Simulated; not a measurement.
# Geometry relaxation of CuO (part 1 of 2)

CuO (4 atoms in the cell), computed with DFT r2SCAN, scalar-relativistic, plane waves, PAW, spin-polarised.

The structure derives from a Materials Project entry. Figures and captions count atoms from 1; the log counts them from 0 in places.

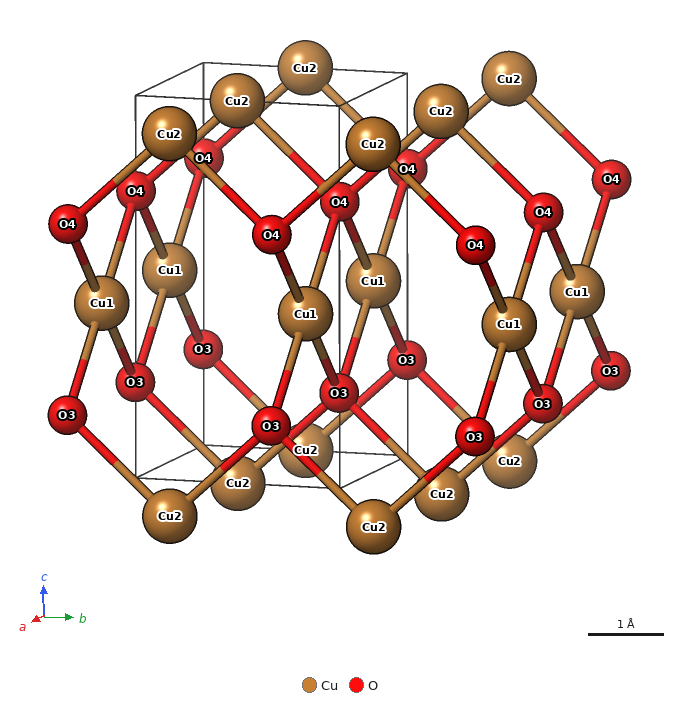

Figure 1. The structure as given in the input (ball-and-stick view of the cell of the calculation, repeated 2 × 2 × 1, seen slightly off an axis; atoms are numbered from 1 in the order of the input). An atom can appear more than once, as a periodic image. Near neighbours in the periodic cell (some may lie outside the picture): Cu has 4 O at 1.94 Å; O has 4 Cu at 1.94 Å.

## The input
```yaml
crystal:
  lattice:
    - [2.8795009639, 0.0, 0.0]
    - [0.039072758, 2.8792794796, 0.0]
    - [0.0174953863, 0.0172449008, 5.1763391994]
  atoms:
    - { symbol: Cu, position: [0.5, 0.0, 0.5], spin: -0.61 }
    - { symbol: Cu, position: [0.0, 0.5, 0.0], spin: 0.61 }
    - { symbol: O, position: [0.00157603, 0.99832822, 0.2501129] }
    - { symbol: O, position: [0.99842397, 0.00167178, 0.7498871] }
basis:
  ecutwfc: 500
kpoints:
  mp_grid: { grid: [14, 14, 8] }
hamiltonian:
  xc: r2scan
scf:
  occupations: { method: gaussian, width: 0.1 }
output:
  forces: true
  stress: true
  eigenvalues: true
  populations: true
magnetization:
  spin_polarized: true
relax:
  adjacent_minimum: "off"
  f_tol: 0.005
  max_steps: 80
  cell: { stress_tol: 0.05 }
```

Run as:
```bash
dft run input.yaml --threads 2 --pin off --max-ram 5120MiB --backend cpu --events-out ev --progress --plain --runs-dir out
```

## The program's output
```
Engine: dft, x86_64-unknown-linux-gnu
Pseudopotentials: kind: paw
Pseudopotential: Cu, paw, valence charge 19, recommended cutoff 500 eV (meta_gga), Cu.paw
Pseudopotential: O, paw, valence charge 6, recommended cutoff 500 eV (meta_gga), O.paw
Functional definition: r2SCAN
  parameter k0 = 0.174
  parameter k1 = 0.065
  parameter a1 = 4.9479
  exchange = r2scan_x(k0 = k0, k1 = k1, a1 = a1)
  correlation = r2scan_c
Crystal: 4 atoms, lattice volume = 42.916 Å³
Basis set: ecut = 500 eV, 1087 PW (Γ), exchange–correlation on 96×96×160 points (64 copies of the dense FFT grid, shifted against one another)
Bands: 31, of which v1, the nominal top of the filled ones, is band 25 counted from 1 (24 counted from 0)
Symmetry: 2 space group operations
Space group: P-1 (ITA 2), of the structure as read, at distance tolerance 3.5e-5 Å
Magnetic group: BNS 2.4 (UNI 4), of the structure as read, at distance tolerance 3.5e-5 Å
k-points: 788 of 1568
Non-local potential: Cu, projectors of the file, l = 0: 3, l = 1: 2, l = 2: 3, l = 3: 1
Non-local potential: O, projectors of the file, l = 0: 2, l = 1: 2, l = 2: 1
PAW form: soft (Blöchl's): semilocal exchange-correlation on the pseudo side does not see the compensation charge
PAW frozen core: Cu, regenerated for the run's functional (the file was generated under x = pbe(κ = 0.804, μ = 0.2195149727645171), c = pbe(β = 0.06672455060314922))
PAW frozen core: O, regenerated for the run's functional (the file was generated under x = pbe(κ = 0.804, μ = 0.2195149727645171), c = pbe(β = 0.06672455060314922))
PAW one-centre angular grid: Cu, 590 points (default); XC on 160 Gauss nodes
PAW one-centre angular grid: O, 302 points (default); XC on 160 Gauss nodes
Initial density: superposition of atomic densities (chi_scale 0.1, normalization cell, long waves kept (reshape's long-wave potential 0.00 eV rms))
Starting moments: Σ|m| = 1.22 μB on 2 of 4 sites
Starting magnetic order: compensated ferrimagnet; no operation exchanges its spin sublattices
Initial wavefunctions: pseudopotential atomic-orbital guess
Functional: x = r2scan, c = r2scan; τ floored in thin density (d = 2e-4 eV/Å³)
iter 1 solved again at ethr=8.36e-4 eV; its pass at ethr=3.10e-3 eV (dr2=4.18e-1 eV) is discarded
SCF iter   1: F=—  HF=-14396.628296 eV  |F-HF|=—  |Δ(HF+E_count)|=         —  Δρ=4.91e-2 (↑4.87e-2 ↓4.91e-2)  dr2=4.20e-1  dr2_τ=2.26e-2  dr2_m=6.50e-1  M=-0.000 μB ∫|m|=0.494 μB  β_m=0.30  ethr=8.36e-4  ⟨swp⟩=1.8  Hψ=229919  notcnv=0
preconditioner: auto → Kerker (q_TF=auto, 2.799 Å⁻¹)  [metal: Δε(μ)=0.000 eV  Ē_g=13.269 eV  σ=0.100 eV  W_gap=0.00  n_scr=16 (ndim 8)  ℏωp=33.1 eV  f_vac=0.003  D(μ)=1.96/eV (n_scr^D=16)]
spin=Collinear: Kerker preconditioning applied to the charge; magnetization (m = ρ↑ − ρ↓) channel mixes plain (no charge-response kernel on spin).
SCF iter   2: F=—  HF=-14396.925936 eV  |F-HF|=—  |Δ(HF+E_count)|=   2.98e-1  Δρ=3.26e-2 (↑3.26e-2 ↓3.24e-2)  dr2=2.17e-1  dr2_τ=7.33e-3  dr2_m=2.41e-1  M=0.001 μB ∫|m|=0.581 μB  β_m=0.30  ethr=8.36e-4  ⟨swp⟩=2.0  Hψ=72542  notcnv=0  defer=2  κ⁻¹=1.0e0(r=1)
SCF iter   3: F=—  HF=-14397.092932 eV  |F-HF|=—  |Δ(HF+E_count)|=   1.67e-1  Δρ=2.34e-2 (↑2.32e-2 ↓2.34e-2)  dr2=1.56e-1  dr2_τ=3.93e-3  dr2_m=9.78e-2  M=0.001 μB ∫|m|=0.633 μB  β_m=0.30  ethr=4.34e-4  ⟨swp⟩=2.0  Hψ=66011  notcnv=0  defer=282  κ⁻¹=1.7e-2(r=2)
SCF iter   4: F=—  HF=-14397.310464 eV  |F-HF|=—  |Δ(HF+E_count)|=   2.18e-1  Δρ=1.06e-2 (↑1.06e-2 ↓9.01e-3)  dr2=3.48e-2  dr2_τ=7.24e-4  dr2_m=2.69e-2  M=0.007 μB ∫|m|=0.727 μB  β_m=0.30  ethr=3.12e-4  ⟨swp⟩=2.0  Hψ=81257  notcnv=0  defer=282  κ⁻¹=4.1e-3(r=3)
SCF iter   5: F=—  HF=-14397.326939 eV  |F-HF|=—  |Δ(HF+E_count)|=   1.65e-2  Δρ=7.20e-3 (↑7.20e-3 ↓7.04e-3)  dr2=2.39e-2  dr2_τ=4.10e-4  dr2_m=1.28e-2  M=0.003 μB ∫|m|=0.803 μB  β_m=1.00  ethr=6.97e-5  ⟨swp⟩=1.3  Hψ=52553  notcnv=0  defer=895  κ⁻¹=9.1e-4(r=4)
SCF iter   6: F=—  HF=-14397.340647 eV  |F-HF|=—  |Δ(HF+E_count)|=   1.37e-2  Δρ=6.76e-3 (↑6.27e-3 ↓6.76e-3)  dr2=1.75e-2  dr2_τ=1.59e-4  dr2_m=1.20e-2  M=0.005 μB ∫|m|=0.929 μB  β_m=1.00  ethr=4.78e-5  ⟨swp⟩=2.6  Hψ=90353  notcnv=0  defer=1316  κ⁻¹=5.9e-4(r=5)
SCF iter   7: F=—  HF=-14397.346698 eV  |F-HF|=—  |Δ(HF+E_count)|=   6.05e-3  Δρ=4.08e-3 (↑4.01e-3 ↓4.08e-3)  dr2=1.08e-2  dr2_τ=1.55e-4  dr2_m=1.82e-3  M=0.005 μB ∫|m|=0.982 μB  β_m=1.00  ethr=3.50e-5  ⟨swp⟩=2.0  Hψ=97017  notcnv=0  defer=1951  κ⁻¹=1.9e-4(r=6)
SCF iter   8: F=—  HF=-14397.363832 eV  |F-HF|=—  |Δ(HF+E_count)|=   1.71e-2  Δρ=4.55e-3 (↑4.55e-3 ↓4.53e-3)  dr2=7.62e-4  dr2_τ=1.01e-4  dr2_m=7.77e-3  M=0.005 μB ∫|m|=1.070 μB  β_m=1.00  ethr=2.16e-5  ⟨swp⟩=2.2  Hψ=73575  notcnv=0  defer=1984  κ⁻¹=4.6e-6(r=7)
SCF iter   9: F=—  HF=-14397.372418 eV  |F-HF|=—  |Δ(HF+E_count)|=   8.59e-3  Δρ=4.75e-3 (↑4.75e-3 ↓4.70e-3)  dr2=4.71e-3  dr2_τ=7.33e-5  dr2_m=7.45e-3  M=0.005 μB ∫|m|=1.156 μB  β_m=1.00  ethr=1.52e-6  ⟨swp⟩=2.0  Hψ=86988  notcnv=0  defer=1987  κ⁻¹=3.7e-6(r=8)
SCF iter  10: F=—  HF=-14397.381417 eV  |F-HF|=—  |Δ(HF+E_count)|=   9.00e-3  Δρ=4.18e-3 (↑4.18e-3 ↓4.11e-3)  dr2=6.48e-3  dr2_τ=4.37e-5  dr2_m=4.91e-3  M=0.004 μB ∫|m|=1.228 μB  β_m=1.00  ethr=1.52e-6  ⟨swp⟩=2.0  Hψ=88656  notcnv=0  defer=1996  κ⁻¹=2.3e-6(r=8)
SCF iter  11: F=—  HF=-14397.393380 eV  |F-HF|=—  |Δ(HF+E_count)|=   1.20e-2  Δρ=3.75e-3 (↑3.75e-3 ↓3.72e-3)  dr2=6.97e-3  dr2_τ=3.37e-5  dr2_m=3.43e-3  M=0.004 μB ∫|m|=1.288 μB  β_m=1.00  ethr=1.52e-6  ⟨swp⟩=2.0  Hψ=85297  notcnv=0  defer=1996  κ⁻¹=4.8e-6(r=8)
SCF iter  12: F=—  HF=-14397.406467 eV  |F-HF|=—  |Δ(HF+E_count)|=   1.31e-2  Δρ=3.99e-3 (↑3.99e-3 ↓3.98e-3)  dr2=1.12e-2  dr2_τ=4.95e-5  dr2_m=2.98e-3  M=0.004 μB ∫|m|=1.342 μB  β_m=1.00  ethr=1.52e-6  ⟨swp⟩=2.0  Hψ=70166  notcnv=0  defer=1998  κ⁻¹=9.8e-7(r=8)
SCF iter  13: F=—  HF=-14397.419022 eV  |F-HF|=—  |Δ(HF+E_count)|=   1.26e-2  Δρ=5.01e-3 (↑5.01e-3 ↓4.99e-3)  dr2=2.37e-2  dr2_τ=9.25e-5  dr2_m=2.86e-3  M=0.003 μB ∫|m|=1.395 μB  β_m=1.00  ethr=1.52e-6  ⟨swp⟩=2.0  Hψ=70260  notcnv=0  defer=2002  κ⁻¹=7.6e-6(r=8)
SCF iter  14: F=—  HF=-14397.424872 eV  |F-HF|=—  |Δ(HF+E_count)|=   5.85e-3  Δρ=2.70e-3 (↑2.70e-3 ↓2.70e-3)  dr2=7.98e-3  dr2_τ=3.26e-5  dr2_m=5.37e-4  M=0.003 μB ∫|m|=1.421 μB  β_m=1.00  ethr=1.52e-6  ⟨swp⟩=2.0  Hψ=85521  notcnv=0  defer=2015  κ⁻¹=2.6e-7(r=8)
SCF iter  15: F=—  HF=-14397.437765 eV  |F-HF|=—  |Δ(HF+E_count)|=   1.29e-2  Δρ=4.22e-3 (↑4.19e-3 ↓4.22e-3)  dr2=1.88e-2  dr2_τ=7.49e-5  dr2_m=1.45e-3  M=0.002 μB ∫|m|=1.458 μB  β_m=1.00  ethr=1.52e-6  ⟨swp⟩=2.0  Hψ=91111  notcnv=0  defer=2025  κ⁻¹=1.5e-5(r=8)
SCF iter  16: F=—  HF=-14397.444232 eV  |F-HF|=—  |Δ(HF+E_count)|=   6.47e-3  Δρ=4.68e-3 (↑4.68e-3 ↓4.68e-3)  dr2=2.63e-2  dr2_τ=8.47e-5  dr2_m=9.08e-4  M=0.002 μB ∫|m|=1.487 μB  β_m=0.42  ethr=1.52e-6  ⟨swp⟩=2.2  Hψ=69187  notcnv=0  defer=2036
Mixer restart at iter 16: flushing history
spin-set hold released at iteration 16 (site moments' squared step at or under half its running peak, from the soft ceiling on): the magnetisation degrees of freedom join the quasi-Newton model from the next iteration; the mixer history was flushed
SCF iter  17: F=—  HF=-14397.448240 eV  |F-HF|=—  |Δ(HF+E_count)|=   4.01e-3  Δρ=1.90e-3 (↑1.90e-3 ↓1.87e-3)  dr2=4.27e-3  dr2_τ=4.88e-5  dr2_m=2.71e-4  M=0.001 μB ∫|m|=1.489 μB  β_m=0.78  ethr=1.52e-6  ⟨swp⟩=2.0  Hψ=88306  notcnv=0  defer=2045  κ⁻¹=1.0e0(r=1)
SCF iter  18: F=—  HF=-14397.453415 eV  |F-HF|=—  |Δ(HF+E_count)|=   5.17e-3  Δρ=1.40e-3 (↑1.39e-3 ↓1.40e-3)  dr2=1.67e-3  dr2_τ=7.76e-6  dr2_m=3.11e-4  M=0.001 μB ∫|m|=1.506 μB  β_m=0.56  ethr=1.52e-6  ⟨swp⟩=2.0  Hψ=89119  notcnv=0  defer=2071  κ⁻¹=3.3e-2(r=2)
SCF iter  19: F=—  HF=-14397.455739 eV  |F-HF|=—  |Δ(HF+E_count)|=   2.32e-3  Δρ=1.10e-3 (↑1.10e-3 ↓1.09e-3)  dr2=7.29e-4  dr2_τ=5.79e-6  dr2_m=2.64e-4  M=0.001 μB ∫|m|=1.519 μB  β_m=0.31  ethr=1.52e-6  ⟨swp⟩=2.0  Hψ=86313  notcnv=0  defer=2078  κ⁻¹=1.4e-3(r=3)
SCF iter  20: F=—  HF=-14397.457123 eV  |F-HF|=—  |Δ(HF+E_count)|=   1.38e-3  Δρ=4.16e-4 (↑3.93e-4 ↓4.16e-4)  dr2=9.83e-5  dr2_τ=1.75e-6  dr2_m=1.50e-5  M=0.000 μB ∫|m|=1.548 μB  β_m=1.20  ethr=1.46e-6  ⟨swp⟩=2.0  Hψ=86577  notcnv=0  defer=2083  κ⁻¹=5.2e-4(r=4)
SCF iter  21: F=—  HF=-14397.457198 eV  |F-HF|=—  |Δ(HF+E_count)|=   7.48e-5  Δρ=3.61e-4 (↑3.31e-4 ↓3.61e-4)  dr2=8.36e-5  dr2_τ=5.23e-7  dr2_m=8.25e-6  M=0.000 μB ∫|m|=1.551 μB  β_m=1.20  ethr=1.97e-7  ⟨swp⟩=2.1  Hψ=71975  notcnv=0  defer=2099  κ⁻¹=2.3e-4(r=5)
SCF iter  22: F=—  HF=-14397.457270 eV  |F-HF|=—  |Δ(HF+E_count)|=   7.25e-5  Δρ=2.59e-4 (↑2.59e-4 ↓2.46e-4)  dr2=4.45e-5  dr2_τ=2.91e-7  dr2_m=4.89e-6  M=0.000 μB ∫|m|=1.549 μB  β_m=0.35  ethr=1.67e-7  ⟨swp⟩=1.0  Hψ=46647  notcnv=0  defer=2099  κ⁻¹=1.0e-4(r=6)
SCF iter  23: F=—  HF=-14397.457317 eV  |F-HF|=—  |Δ(HF+E_count)|=   4.72e-5  Δρ=1.36e-4 (↑1.36e-4 ↓1.15e-4)  dr2=9.64e-6  dr2_τ=8.06e-8  dr2_m=2.80e-6  M=0.000 μB ∫|m|=1.547 μB  β_m=0.84  ethr=8.91e-8  ⟨swp⟩=2.0  Hψ=84341  notcnv=0  defer=2099  κ⁻¹=1.4e-5(r=7)
SCF iter  24: F=—  HF=-14397.457319 eV  |F-HF|=—  |Δ(HF+E_count)|=   1.96e-6  Δρ=2.68e-5 (↑2.68e-5 ↓2.27e-5)  dr2=8.19e-7  dr2_τ=6.19e-9  dr2_m=4.57e-8  M=0.000 μB ∫|m|=1.545 μB  β_m=1.20  ethr=1.93e-8  ⟨swp⟩=2.0  Hψ=69117  notcnv=0  defer=2099  κ⁻¹=8.4e-6(r=8)
SCF iter  25: F=—  HF=-14397.457319 eV  |F-HF|=—  |Δ(HF+E_count)|=   6.03e-8  Δρ=3.48e-5 (↑3.22e-5 ↓3.48e-5)  dr2=7.39e-7  dr2_τ=5.23e-9  dr2_m=3.93e-8  M=0.000 μB ∫|m|=1.545 μB  β_m=1.20  ethr=1.64e-9  ⟨swp⟩=2.0  Hψ=85234  notcnv=0  defer=2099  κ⁻¹=3.8e-5(r=8)
SCF iter  26: F=—  HF=-14397.457319 eV  |F-HF|=—  |Δ(HF+E_count)|=   2.57e-7  Δρ=1.34e-5 (↑1.34e-5 ↓1.30e-5)  dr2=1.27e-7  dr2_τ=1.10e-9  dr2_m=1.21e-8  M=0.000 μB ∫|m|=1.546 μB  β_m=1.20  ethr=1.48e-9  ⟨swp⟩=2.0  Hψ=84484  notcnv=0  defer=2099  κ⁻¹=1.2e-5(r=8)
SCF iter  27: F=-14397.457320 eV  HF=-14397.457320 eV  |F-HF|=4.74e-8  |Δ(HF+E_count)|=   6.46e-7  Δρ=6.62e-6 (↑6.62e-6 ↓6.62e-6)  dr2=4.01e-8  dr2_τ=2.97e-10  dr2_m=1.96e-10  M=0.000 μB ∫|m|=1.545 μB  ethr=2.00e-10  ⟨swp⟩=8.0  Hψ=207270  notcnv=0
SCF 1 converged in 27 iterations: F = -14397.457320 eV  dr2 = 4.01e-8
  greatest PAW one-centre occupation: 1.000 electrons in one spin orbital (limit 2), on the Cu atom at site 1 (counted from 0), in its partial waves of l = 0
relax step   1: F+E_penalty+E_count = -14397.45732011 eV  Δ(F+E_penalty+E_count) = +0.000e0 eV  max|allowed force component| = 1.338e-2 eV/Å  Δτ_max = 0.0000 Å  P = -0.181 GPa  Ω = 42.916 Å³  (27 SCF iters, dr2 threshold 1.00e-7 eV, accepted)
Crystal: 4 atoms, lattice volume = 42.904 Å³
Initial density: handed on by an earlier stage of this run
Starting moments: Σ|m| = 1.22 μB on 2 of 4 sites; this step starts from the density that it was given
Initial wavefunctions: those handed on with the density
iter 1 solved again at ethr=9.36e-9 eV; its pass at ethr=3.10e-3 eV (dr2=4.68e-6 eV) is discarded
SCF iter   1: F=—  HF=-14397.457359 eV  |F-HF|=—  |Δ(HF+E_count)|=         —  Δρ=8.64e-5 (↑6.43e-5 ↓8.64e-5)  dr2=4.75e-6  dr2_τ=7.25e-6  dr2_m=4.57e-7  M=0.000 μB ∫|m|=1.545 μB  β_m=1.20  ethr=9.36e-9  ⟨swp⟩=2.0  Hψ=207397  notcnv=0
preconditioner: auto → Kerker (q_TF=auto, 2.799 Å⁻¹)  [metal: Δε(μ)=0.002 eV  Ē_g=13.255 eV  σ=0.100 eV  W_gap=0.01  n_scr=16 (ndim 8)  ℏωp=33.1 eV  f_vac=0.048  D(μ)=0.51/eV (n_scr^D=2)]
spin=Collinear: Kerker preconditioning applied to the charge; magnetization (m = ρ↑ − ρ↓) channel mixes plain (no charge-response kernel on spin).
SCF iter   2: F=—  HF=-14397.457374 eV  |F-HF|=—  |Δ(HF+E_count)|=   1.45e-5  Δρ=4.28e-5 (↑4.28e-5 ↓3.43e-5)  dr2=1.10e-6  dr2_τ=1.94e-8  dr2_m=6.93e-8  M=0.000 μB ∫|m|=1.545 μB  β_m=1.20  ethr=9.36e-9  ⟨swp⟩=2.0  Hψ=88274  notcnv=0  κ⁻¹=1.0e0(r=1)
SCF iter   3: F=—  HF=-14397.457374 eV  |F-HF|=—  |Δ(HF+E_count)|=   3.65e-8  Δρ=2.47e-5 (↑2.47e-5 ↓2.34e-5)  dr2=4.27e-7  dr2_τ=8.87e-9  dr2_m=1.60e-8  M=0.000 μB ∫|m|=1.545 μB  β_m=1.20  ethr=6.51e-10  ⟨swp⟩=4.6  Hψ=170767  notcnv=0  κ⁻¹=4.5e-2(r=2)
SCF iter   4: F=-14397.457374 eV  HF=-14397.457374 eV  |F-HF|=1.12e-7  |Δ(HF+E_count)|=   8.54e-8  Δρ=1.38e-5 (↑1.38e-5 ↓1.38e-5)  dr2=1.17e-7  dr2_τ=3.08e-9  dr2_m=2.78e-9  M=0.000 μB ∫|m|=1.545 μB  ethr=6.51e-10  ⟨swp⟩=3.4  Hψ=143330  notcnv=0
SCF 2 converged in 4 iterations: F = -14397.457374 eV  dr2 = 1.17e-7
[... from here on the iterations of each SCF are left out, up to the last one ...]
relax step   2: F+E_penalty+E_count = -14397.45737417 eV  Δ(F+E_penalty+E_count) = -5.406e-5 eV  max|allowed force component| = 7.210e-3 eV/Å  Δτ_max = 0.0004 Å  P = -0.093 GPa  Ω = 42.904 Å³  energy of the carried Pulay correction = +1.082e-5 eV  (4 SCF iters, dr2 threshold 3.25e-7 eV, accepted)
Crystal: 4 atoms, lattice volume = 42.893 Å³
Basis set: ecut = 500 eV, 1083 PW (Γ), exchange–correlation on 96×96×160 points (64 copies of the dense FFT grid, shifted against one another)
preconditioner: auto → Kerker (q_TF=auto, 2.799 Å⁻¹)  [metal: Δε(μ)=0.007 eV  Ē_g=13.256 eV  σ=0.100 eV  W_gap=0.04  n_scr=16 (ndim 8)  ℏωp=33.1 eV  f_vac=0.047  D(μ)=0.51/eV (n_scr^D=2)]
spin=Collinear: Kerker preconditioning applied to the charge; magnetization (m = ρ↑ − ρ↓) channel mixes plain (no charge-response kernel on spin).
SCF 3 converged in 6 iterations: F = -14397.457407 eV  dr2 = 3.26e-8
relax step   3: F+E_penalty+E_count = -14397.45740708 eV  Δ(F+E_penalty+E_count) = -3.291e-5 eV  max|allowed force component| = 3.336e-3 eV/Å  Δτ_max = 0.0006 Å  P = -0.039 GPa  Ω = 42.893 Å³  energy of the carried Pulay correction = +2.101e-5 eV  (6 SCF iters, dr2 threshold 5.94e-8 eV, accepted)
Crystal: 4 atoms, lattice volume = 42.878 Å³
Basis set: ecut = 500 eV, 1075 PW (Γ), exchange–correlation on 96×96×160 points (64 copies of the dense FFT grid, shifted against one another)
preconditioner: auto → Kerker (q_TF=auto, 2.799 Å⁻¹)  [metal: Δε(μ)=0.006 eV  Ē_g=13.260 eV  σ=0.100 eV  W_gap=0.04  n_scr=16 (ndim 8)  ℏωp=33.1 eV  f_vac=0.047  D(μ)=0.52/eV (n_scr^D=2)]
spin=Collinear: Kerker preconditioning applied to the charge; magnetization (m = ρ↑ − ρ↓) channel mixes plain (no charge-response kernel on spin).
SCF 4 converged in 8 iterations: F = -14397.457449 eV  dr2 = 3.22e-9
relax step   4: F+E_penalty+E_count = -14397.45744857 eV  Δ(F+E_penalty+E_count) = -4.149e-5 eV  max|allowed force component| = 4.294e-3 eV/Å  Δτ_max = 0.0020 Å  P = +0.046 GPa  Ω = 42.878 Å³  energy of the carried Pulay correction = +3.452e-5 eV  (8 SCF iters, dr2 threshold 1.26e-8 eV, accepted)
Crystal: 4 atoms, lattice volume = 42.889 Å³
preconditioner: auto → Kerker (q_TF=auto, 2.799 Å⁻¹)  [metal: Δε(μ)=0.009 eV  Ē_g=13.257 eV  σ=0.100 eV  W_gap=0.05  n_scr=16 (ndim 8)  ℏωp=33.1 eV  f_vac=0.048  D(μ)=0.52/eV (n_scr^D=2)]
spin=Collinear: Kerker preconditioning applied to the charge; magnetization (m = ρ↑ − ρ↓) channel mixes plain (no charge-response kernel on spin).
SCF 5 converged in 7 iterations: F = -14397.457451 eV  dr2 = 9.96e-9
```
